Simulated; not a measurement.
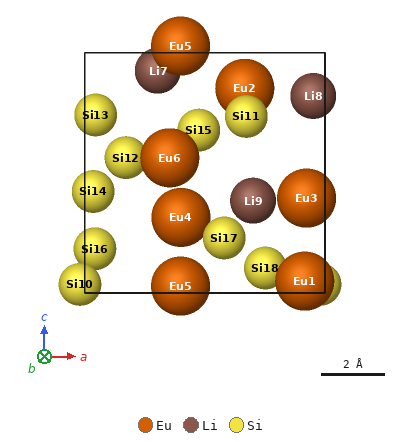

Fig. 1: The input geometry (spheres-only view of the cell of the calculation, along the b axis; atoms are numbered from 1 in the order of the input). An atom can appear more than once, as a periodic image.

Molecular dynamics of LiEu$_{2}$Si$_{3}$ (part 1 of 6)

LiEu$_{2}$Si$_{3}$ (disordered cell, 18 atoms in the cell), computed with DFT PBEsol, scalar-relativistic, plane waves, PAW, spin-polarised.

The structure derives from a Materials Project entry. It belongs to a series of runs on one base structure; here: melt, thermostat set to 2760 K. Figures and captions count atoms from 1; the log counts them from 0 in places.

Input file
```yaml
crystal:
  lattice:
    - [7.6701218238, 0.0, 0.0]
    - [0.0, 7.6701218238, 0.0]
    - [0.0, 0.0, 7.6701218238]
  atoms:
    - { symbol: Eu, position: [-0.0842889951, 0.2571105909, 0.0492273012], spin: 7.3 }
    - { symbol: Eu, position: [0.6658708605, 0.5536064763, 0.852379865], spin: 7.3 }
    - { symbol: Eu, position: [0.9232625813, 0.5921462166, 0.3950841238], spin: 7.3 }
    - { symbol: Eu, position: [0.4000250238, 0.7060034474, 0.3145875374], spin: 7.3 }
    - { symbol: Eu, position: [0.3983988831, 0.119671238, 1.0285643291], spin: 7.3 }
    - { symbol: Eu, position: [0.3534361724, 0.2766959704, 0.5629097416], spin: 7.3 }
    - { symbol: Li, position: [0.3032285242, 0.5671380918, 0.9257131333] }
    - { symbol: Li, position: [0.9510360383, -0.0734912322, 0.8205864621] }
    - { symbol: Li, position: [0.7003339635, 0.0628667184, 0.3844710986] }
    - { symbol: Si, position: [-0.0207241655, 0.6433202338, 0.0356476626] }
    - { symbol: Si, position: [0.6723593007, 0.1357377503, 0.7353180901] }
    - { symbol: Si, position: [0.1710164001, 0.8824182051, 0.563791926] }
    - { symbol: Si, position: [0.0447662904, 0.5986646441, 0.7413728826] }
    - { symbol: Si, position: [1.034217963, 0.1531785732, 0.4225805457] }
    - { symbol: Si, position: [0.4743634263, 0.8804146894, 0.678340596] }
    - { symbol: Si, position: [1.0415066106, 0.9398536983, 0.1840336741] }
    - { symbol: Si, position: [0.580084772, 0.3883871141, 0.2290427578] }
    - { symbol: Si, position: [0.7515709348, 0.8612768969, 0.1038547119] }
basis:
  ecutwfc: 420
kpoints:
  mp_grid: { grid: [1, 1, 1] }
hamiltonian:
  xc: pbesol
scf:
  occupations: { method: gaussian, width: 0.1 }
  lower_state_search: "off"
  convergence: { dr2_threshold: 1.0e-06 }
output:
  forces: true
  stress: true
  eigenvalues: true
  populations: true
magnetization:
  spin_polarized: true
md:
  timestep: 2.0
  n_steps: 240
  ensemble: nvt_langevin
  friction: 0.04
  temperature: 2760
  initial_velocities: maxwell_boltzmann
  seed: 552005
```

Hardware: 8 threads of AMD EPYC (Zen 5), 32 GiB of memory available, shared host.

Launched with:
```bash
dft run input.yaml --threads 8 --pin off --max-ram 14336MiB --backend cpu --events-out ev --progress --plain --runs-dir out
```

What the program printed
```
Warning: md: disabling space-group detection — thermal motion breaks the input geometry's symmetry, so no spatial operation reduces the k-mesh or symmetrises the density; time reversal is kept, so that k and −k are solved as one point where they differ and the mesh holds both, and exact exchange and, on two spinor components, a DFT+U term hold to it where the run has them: on two components no moment then forms, and a state that bears one, which a typed moment (crystal.atoms[].spin; refused beside efield: under a hybrid functional) reaches, can lie lower, under hf by electronvolts; crystal.symmetry.detect: false (a key that needs symmetry detection or time reversal refuses this as the deck is read) with time_reversal: false beside it drops time reversal too
Warning: scf.convergence.dr2_threshold = 1e-6 eV is looser than this run's default, which is 1e-7 eV or tighter. The error in the forces grows as the threshold's square root, so leave the key out unless less accurate forces are enough
Warning: output.stress: scf.convergence.dr2_threshold = 1e-6 eV is looser than the 1.8e-9 eV advised for a printed stress (1e-10 eV for each atom of the cell: 18). What an SCF threshold leaves in a stress goes as its square root, and in the free energy as the threshold itself, and one threshold admits the most on a small cell: of the crystals measured, under no hybrid functional and no lock of the moments, on runs that ended without the residual-converged pass, on stresses that held no estimate of that error, the worst erred by over 100 MPa in a component at 1e-7 eV an atom and by under 5 at 1e-10. Set scf.convergence.dr2_threshold to 1.8e-9 eV or tighter. The threshold is an SCF's pass mark: one that does not reach it within its budget of iterations ends unconverged, or closes short of it on a stop that the run arms, and scf.convergence.dr2_threshold's page says what that costs each kind of run
Eu: projections on atomic orbitals take those of the free atom [Kr 4d10] 4f7 5s2 5p6 5d0 6s2, of charge +0.00 (hamiltonian.pseudopotentials.projection_atoms); the dataset's partial waves leave at most 1.0e-3 of an orbital's norm unspanned inside its sphere
Engine: dft, x86_64-unknown-linux-gnu
Pseudopotentials: kind: paw
Pseudopotential: Eu, paw, valence charge 17, recommended cutoff 420 eV (normal), Eu.paw
Pseudopotential: Li, paw, valence charge 3, recommended cutoff 420 eV (normal), Li.paw
Pseudopotential: Si, paw, valence charge 4, recommended cutoff 420 eV (normal), Si.paw
Functional definition: PBEsol
  exchange = pbesol_x
  correlation = pbesol_c
Crystal: 18 atoms, lattice volume = 451.239 Å³
Basis set: ecut = 420 eV, 8829 PW (Γ), exchange–correlation on 108×108×108 points (8 copies of the dense FFT grid, shifted against one another)
Bands: 115, of which v1, the nominal top of the filled ones, is band 74 counted from 1 (73 counted from 0)
Symmetry: 1 space group operations
k-points: 1
Non-local potential: Eu, projectors of the file, l = 0: 3, l = 1: 2, l = 2: 2, l = 3: 3
Non-local potential: Li, projectors of the file, l = 0: 3, l = 1: 2, l = 2: 1
Non-local potential: Si, projectors of the file, l = 0: 2, l = 1: 2, l = 2: 2
PAW form: soft (Blöchl's): semilocal exchange-correlation on the pseudo side does not see the compensation charge
PAW frozen core: Eu, regenerated for the run's functional, and the local potential with it (the file was generated under x = pbe(κ = 0.804, μ = 0.2195149727645171), c = pbe(β = 0.06672455060314922))
PAW frozen core: Si, regenerated for the run's functional, and the local potential with it (the file was generated under x = pbe(κ = 0.804, μ = 0.2195149727645171), c = pbe(β = 0.06672455060314922))
PAW one-centre angular grid: Eu, 590 points (default); XC on 64 Gauss nodes
PAW one-centre angular grid: Li, 110 points (default); XC on 64 Gauss nodes
PAW one-centre angular grid: Si, 110 points (default); XC on 64 Gauss nodes
Initial density: superposition of atomic densities (chi_scale 0.1, normalization cell, long waves kept (reshape's long-wave potential 0.05 eV rms))
Starting moments: Σ|m| = 43.8 μB on 6 of 18 sites
Initial wavefunctions: pseudopotential atomic-orbital guess
Functional: x = pbesol(κ = 0.804, μ = 0.12345679012345678), c = pbesol(β = 0.046)
SCF iter   1: F=—  HF=-58182.028800 eV  |F-HF|=—  |Δ(HF+E_count)|=         —  Δρ=2.19e-1 (↑2.19e-1 ↓1.73e-1)  dr2=1.83e1  dr2_m=1.58e2  M=43.176 μB ∫|m|=44.378 μB  β_m=1.00  ethr=3.10e-3  ⟨swp⟩=7.0  Hψ=1064  notcnv=0
preconditioner: auto → Resta (q_TF=auto, 2.263 Å⁻¹)  ε∞=7.7  [insulator: Δε(μ)=0.166 eV  Ē_g=7.111 eV  σ=0.100 eV  W_gap=0.75  n_scr=80 (ndim 8)  ℏωp=18.4 eV  f_vac=0.000  D(μ)=7.67/eV (n_scr^D=32)  ε∞_Penn≈7.7]
spin=Collinear: Resta preconditioning applied to the charge; magnetization (m = ρ↑ − ρ↓) channel mixes plain (no charge-response kernel on spin).
SCF iter   2: F=—  HF=-58145.083527 eV  |F-HF|=—  |Δ(HF+E_count)|=    3.69e1  Δρ=3.57e-2 (↑3.57e-2 ↓1.96e-2)  dr2=1.44e1  dr2_m=1.36e0  M=40.996 μB ∫|m|=41.920 μB  β_m=0.30  ethr=3.10e-3  ⟨swp⟩=4.0  Hψ=598  notcnv=0  defer=29
preconditioner: auto → Kerker (q_TF=auto, 2.263 Å⁻¹)  [metal: Δε(μ)=0.078 eV  Ē_g=7.261 eV  σ=0.100 eV  W_gap=0.38  n_scr=80 (ndim 8)  ℏωp=18.4 eV  f_vac=0.000  D(μ)=26.05/eV (n_scr^D=250)]
spin=Collinear: Kerker preconditioning applied to the charge; magnetization (m = ρ↑ − ρ↓) channel mixes plain (no charge-response kernel on spin).
SCF iter   3: F=—  HF=-58167.961956 eV  |F-HF|=—  |Δ(HF+E_count)|=    2.29e1  Δρ=3.92e-2 (↑3.92e-2 ↓1.09e-2)  dr2=8.31e0  dr2_m=2.05e0  M=42.593 μB ∫|m|=43.372 μB  β_m=1.00  ethr=3.10e-3  ⟨swp⟩=4.5  Hψ=703  notcnv=0  defer=28
SCF iter   4: F=—  HF=-58179.902461 eV  |F-HF|=—  |Δ(HF+E_count)|=    1.19e1  Δρ=2.15e-2 (↑2.15e-2 ↓5.94e-3)  dr2=3.27e0  dr2_m=4.41e-1  M=42.223 μB ∫|m|=42.870 μB  β_m=0.30  ethr=3.10e-3  ⟨swp⟩=4.5  Hψ=647  notcnv=0  defer=28
SCF iter   5: F=—  HF=-58187.394064 eV  |F-HF|=—  |Δ(HF+E_count)|=    7.49e0  Δρ=2.27e-2 (↑2.27e-2 ↓5.74e-3)  dr2=3.44e0  dr2_m=4.91e-1  M=42.462 μB ∫|m|=43.061 μB  β_m=0.30  ethr=2.22e-3  ⟨swp⟩=4.0  Hψ=622  notcnv=0  defer=31
SCF iter   6: F=—  HF=-58190.790665 eV  |F-HF|=—  |Δ(HF+E_count)|=    3.40e0  Δρ=6.12e-2 (↑6.12e-2 ↓4.87e-3)  dr2=2.05e1  dr2_m=3.94e0  M=41.326 μB ∫|m|=42.047 μB  β_m=0.30  ethr=2.22e-3  ⟨swp⟩=4.0  Hψ=550  notcnv=0  defer=30
SCF iter   7: F=—  HF=-58192.074446 eV  |F-HF|=—  |Δ(HF+E_count)|=    1.28e0  Δρ=2.23e-2 (↑2.23e-2 ↓6.78e-3)  dr2=1.61e0  dr2_m=8.12e-1  M=42.301 μB ∫|m|=42.898 μB  β_m=0.30  ethr=2.22e-3  ⟨swp⟩=4.5  Hψ=633  notcnv=0  defer=28
SCF iter   8: F=—  HF=-58192.841171 eV  |F-HF|=—  |Δ(HF+E_count)|=   7.67e-1  Δρ=2.20e-2 (↑2.20e-2 ↓5.39e-3)  dr2=3.91e0  dr2_m=3.29e-1  M=42.356 μB ∫|m|=42.972 μB  β_m=0.30  ethr=1.10e-3  ⟨swp⟩=5.0  Hψ=553  notcnv=0  defer=32
SCF iter   9: F=—  HF=-58193.163986 eV  |F-HF|=—  |Δ(HF+E_count)|=   3.23e-1  Δρ=3.30e-2 (↑3.30e-2 ↓6.99e-3)  dr2=6.55e0  dr2_m=1.10e0  M=41.383 μB ∫|m|=42.120 μB  β_m=0.30  ethr=1.10e-3  ⟨swp⟩=4.5  Hψ=358  notcnv=0  defer=32
SCF iter  10: F=—  HF=-58193.293073 eV  |F-HF|=—  |Δ(HF+E_count)|=   1.29e-1  Δρ=3.53e-2 (↑3.53e-2 ↓6.82e-3)  dr2=6.36e0  dr2_m=1.52e0  M=41.662 μB ∫|m|=42.380 μB  β_m=0.30  ethr=1.10e-3  ⟨swp⟩=3.0  Hψ=357  notcnv=0  defer=31
SCF iter  11: F=—  HF=-58193.367675 eV  |F-HF|=—  |Δ(HF+E_count)|=   7.46e-2  Δρ=1.76e-2 (↑1.76e-2 ↓5.98e-3)  dr2=1.44e0  dr2_m=4.37e-1  M=42.290 μB ∫|m|=42.934 μB  β_m=0.30  ethr=1.10e-3  ⟨swp⟩=4.5  Hψ=468  notcnv=0  defer=31
SCF iter  12: F=—  HF=-58193.379739 eV  |F-HF|=—  |Δ(HF+E_count)|=   1.21e-2  Δρ=1.69e-2 (↑1.69e-2 ↓4.79e-3)  dr2=1.13e0  dr2_m=4.15e-1  M=42.409 μB ∫|m|=43.065 μB  β_m=0.30  ethr=9.77e-4  ⟨swp⟩=4.5  Hψ=467  notcnv=0  defer=28
SCF iter  13: F=—  HF=-58193.352072 eV  |F-HF|=—  |Δ(HF+E_count)|=   2.77e-2  Δρ=1.42e-2 (↑1.42e-2 ↓3.60e-3)  dr2=8.10e-1  dr2_m=2.84e-1  M=42.478 μB ∫|m|=43.126 μB  β_m=0.30  ethr=7.70e-4  ⟨swp⟩=5.0  Hψ=286  notcnv=0  defer=28
SCF iter  14: F=—  HF=-58193.298387 eV  |F-HF|=—  |Δ(HF+E_count)|=   5.37e-2  Δρ=9.32e-3 (↑9.32e-3 ↓2.60e-3)  dr2=3.55e-1  dr2_m=1.26e-1  M=42.487 μB ∫|m|=43.133 μB  β_m=0.30  ethr=5.51e-4  ⟨swp⟩=3.5  Hψ=283  notcnv=0  defer=31
Mixer restart at iter 14: flushing history
spin-set hold released at iteration 14 (site moments contracting): the magnetisation degrees of freedom join the quasi-Newton model from the next iteration; the mixer history was flushed
SCF iter  15: F=—  HF=-58193.380043 eV  |F-HF|=—  |Δ(HF+E_count)|=   8.17e-2  Δρ=2.87e-2 (↑2.87e-2 ↓2.21e-3)  dr2=4.51e0  dr2_m=8.29e-1  M=41.632 μB ∫|m|=42.382 μB  β_m=0.11  ethr=2.42e-4  ⟨swp⟩=4.5  Hψ=521  notcnv=0  defer=27  recentre
SCF iter  16: F=—  HF=-58193.294205 eV  |F-HF|=—  |Δ(HF+E_count)|=   8.58e-2  Δρ=7.35e-3 (↑7.35e-3 ↓2.25e-3)  dr2=2.20e-1  dr2_m=8.06e-2  M=42.476 μB ∫|m|=43.124 μB  β_m=0.11  ethr=2.42e-4  ⟨swp⟩=4.0  Hψ=493  notcnv=0  defer=28
SCF iter  17: F=—  HF=-58193.287099 eV  |F-HF|=—  |Δ(HF+E_count)|=   7.11e-3  Δρ=4.59e-3 (↑4.59e-3 ↓1.83e-3)  dr2=6.64e-2  dr2_m=3.83e-2  M=42.441 μB ∫|m|=43.092 μB  β_m=0.03  ethr=1.49e-4  ⟨swp⟩=4.5  Hψ=301  notcnv=0  defer=29
SCF iter  18: F=—  HF=-58193.286380 eV  |F-HF|=—  |Δ(HF+E_count)|=   7.20e-4  Δρ=2.11e-3 (↑2.11e-3 ↓1.49e-3)  dr2=7.67e-3  dr2_m=1.24e-2  M=42.393 μB ∫|m|=43.049 μB  β_m=0.07  ethr=4.51e-5  ⟨swp⟩=1.5  Hψ=251  notcnv=0  defer=31
SCF iter  19: F=—  HF=-58193.298186 eV  |F-HF|=—  |Δ(HF+E_count)|=   1.18e-2  Δρ=6.08e-3 (↑6.08e-3 ↓5.97e-4)  dr2=2.00e-1  dr2_m=3.63e-2  M=42.262 μB ∫|m|=42.934 μB  β_m=0.50  ethr=5.22e-6  ⟨swp⟩=3.5  Hψ=399  notcnv=0  defer=31  recentre
SCF iter  20: F=—  HF=-58193.298932 eV  |F-HF|=—  |Δ(HF+E_count)|=   7.46e-4  Δρ=5.65e-3 (↑5.65e-3 ↓5.43e-4)  dr2=1.79e-1  dr2_m=3.23e-2  M=42.366 μB ∫|m|=43.036 μB  β_m=0.34  ethr=5.22e-6  ⟨swp⟩=5.0  Hψ=424  notcnv=0  defer=32
SCF iter  21: F=—  HF=-58193.293332 eV  |F-HF|=—  |Δ(HF+E_count)|=   5.60e-3  Δρ=1.69e-3 (↑1.69e-3 ↓3.01e-4)  dr2=1.25e-2  dr2_m=3.65e-3  M=42.438 μB ∫|m|=43.104 μB  β_m=0.28  ethr=5.22e-6  ⟨swp⟩=2.0  Hψ=409  notcnv=0  defer=30
SCF iter  22: F=—  HF=-58193.292946 eV  |F-HF|=—  |Δ(HF+E_count)|=   3.86e-4  Δρ=4.50e-4 (↑4.50e-4 ↓1.13e-4)  dr2=9.46e-4  dr2_m=2.16e-4  M=42.417 μB ∫|m|=43.088 μB  β_m=0.33  ethr=5.22e-6  ⟨swp⟩=3.0  Hψ=250  notcnv=0  defer=30
SCF iter  23: F=—  HF=-58193.292968 eV  |F-HF|=—  |Δ(HF+E_count)|=   2.13e-5  Δρ=4.72e-4 (↑4.72e-4 ↓1.09e-4)  dr2=1.40e-3  dr2_m=2.36e-4  M=42.431 μB ∫|m|=43.103 μB  β_m=0.33  ethr=6.44e-7  ⟨swp⟩=2.0  Hψ=249  notcnv=0  defer=30
SCF iter  24: F=—  HF=-58193.293063 eV  |F-HF|=—  |Δ(HF+E_count)|=   9.58e-5  Δρ=7.73e-4 (↑7.73e-4 ↓7.28e-5)  dr2=3.21e-3  dr2_m=6.03e-4  M=42.410 μB ∫|m|=43.084 μB  β_m=0.29  ethr=6.44e-7  ⟨swp⟩=1.5  Hψ=243  notcnv=0  defer=30  recentre
SCF iter  25: F=—  HF=-58193.292961 eV  |F-HF|=—  |Δ(HF+E_count)|=   1.02e-4  Δρ=1.44e-4 (↑1.44e-4 ↓5.08e-5)  dr2=1.51e-4  dr2_m=2.25e-5  M=42.429 μB ∫|m|=43.104 μB  β_m=0.30  ethr=6.44e-7  ⟨swp⟩=1.5  Hψ=226  notcnv=0  defer=30
SCF iter  26: F=—  HF=-58193.292975 eV  |F-HF|=—  |Δ(HF+E_count)|=   1.41e-5  Δρ=2.11e-4 (↑2.11e-4 ↓5.11e-5)  dr2=2.93e-4  dr2_m=4.87e-5  M=42.436 μB ∫|m|=43.111 μB  β_m=0.23  ethr=1.03e-7  ⟨swp⟩=1.5  Hψ=237  notcnv=0  defer=30
SCF iter  27: F=—  HF=-58193.292976 eV  |F-HF|=—  |Δ(HF+E_count)|=   1.32e-6  Δρ=7.42e-5 (↑7.42e-5 ↓3.04e-5)  dr2=5.31e-5  dr2_m=6.22e-6  M=42.437 μB ∫|m|=43.114 μB  β_m=0.28  ethr=1.03e-7  ⟨swp⟩=1.5  Hψ=234  notcnv=0  defer=30
SCF iter  28: F=—  HF=-58193.292981 eV  |F-HF|=—  |Δ(HF+E_count)|=   4.20e-6  Δρ=8.19e-5 (↑8.19e-5 ↓2.29e-5)  dr2=4.52e-5  dr2_m=7.69e-6  M=42.440 μB ∫|m|=43.117 μB  β_m=0.28  ethr=3.61e-8  ⟨swp⟩=2.0  Hψ=296  notcnv=0  defer=30
SCF iter  29: F=—  HF=-58193.292983 eV  |F-HF|=—  |Δ(HF+E_count)|=   2.47e-6  Δρ=6.24e-5 (↑6.24e-5 ↓1.40e-5)  dr2=2.03e-5  dr2_m=3.95e-6  M=42.444 μB ∫|m|=43.123 μB  β_m=0.24  ethr=3.07e-8  ⟨swp⟩=2.0  Hψ=269  notcnv=0  defer=30
SCF iter  30: F=—  HF=-58193.292983 eV  |F-HF|=—  |Δ(HF+E_count)|=   5.79e-8  Δρ=4.81e-5 (↑4.81e-5 ↓1.26e-5)  dr2=1.33e-5  dr2_m=2.54e-6  M=42.444 μB ∫|m|=43.122 μB  β_m=0.23  ethr=1.38e-8  ⟨swp⟩=1.0  Hψ=200  notcnv=0  defer=30
SCF iter  31: F=—  HF=-58193.292983 eV  |F-HF|=—  |Δ(HF+E_count)|=   4.44e-7  Δρ=2.34e-5 (↑2.34e-5 ↓1.04e-5)  dr2=3.34e-6  dr2_m=6.10e-7  M=42.445 μB ∫|m|=43.123 μB  β_m=0.33  ethr=9.08e-9  ⟨swp⟩=1.0  Hψ=200  notcnv=0  defer=30
SCF iter  32: F=—  HF=-58193.292985 eV  |F-HF|=—  |Δ(HF+E_count)|=   1.30e-6  Δρ=4.05e-5 (↑4.05e-5 ↓5.51e-6)  dr2=8.63e-6  dr2_m=1.82e-6  M=42.446 μB ∫|m|=43.124 μB  β_m=0.24  ethr=2.27e-9  ⟨swp⟩=2.0  Hψ=276  notcnv=0  defer=30  recentre
SCF iter  33: F=—  HF=-58193.292984 eV  |F-HF|=—  |Δ(HF+E_count)|=   2.09e-7  Δρ=2.54e-5 (↑2.54e-5 ↓4.96e-6)  dr2=3.84e-6  dr2_m=6.44e-7  M=42.447 μB ∫|m|=43.125 μB  β_m=0.19  ethr=2.27e-9  ⟨swp⟩=1.5  Hψ=242  notcnv=0  defer=30
SCF iter  34: F=-58193.292984 eV  HF=-58193.292984 eV  |F-HF|=1.32e-7  |Δ(HF+E_count)|=   6.84e-8  Δρ=7.65e-6 (↑7.65e-6 ↓4.63e-6)  dr2=3.80e-7  dr2_m=9.06e-8  M=42.447 μB ∫|m|=43.125 μB  ethr=6.80e-10  ⟨swp⟩=15.0  Hψ=1312  notcnv=0
SCF 1 converged in 34 iterations: F = -58193.292984 eV  dr2 = 3.80e-7
  greatest PAW one-centre occupation: 1.001 electrons in one spin orbital (limit 2), on the Eu atom at site 1 (counted from 0), in its partial waves of l = 0
md step     0: t =     0.00 fs  T =  2606.7 K  F+E_penalty+E_count = -58193.29298425 eV  E_kin = 6.064879 eV  P_inst = -1.2509 GPa  (34 SCF iters)
Initial density: handed on by an earlier stage of this run
Starting moments: Σ|m| = 43.8 μB on 6 of 18 sites; this step starts from the density that it was given
Initial wavefunctions: those handed on with the density
iter 1 solved again at ethr=4.89e-5 eV; its pass at ethr=3.10e-3 eV (dr2=7.19e-2 eV) is discarded
```

Timing: the PBEsol dynamics run behind this (18 atoms in its input) took 5.9 min of wall time on 8 threads of AMD EPYC 9R45 (Zen 5). The machine was shared with other jobs. The program was a development build.
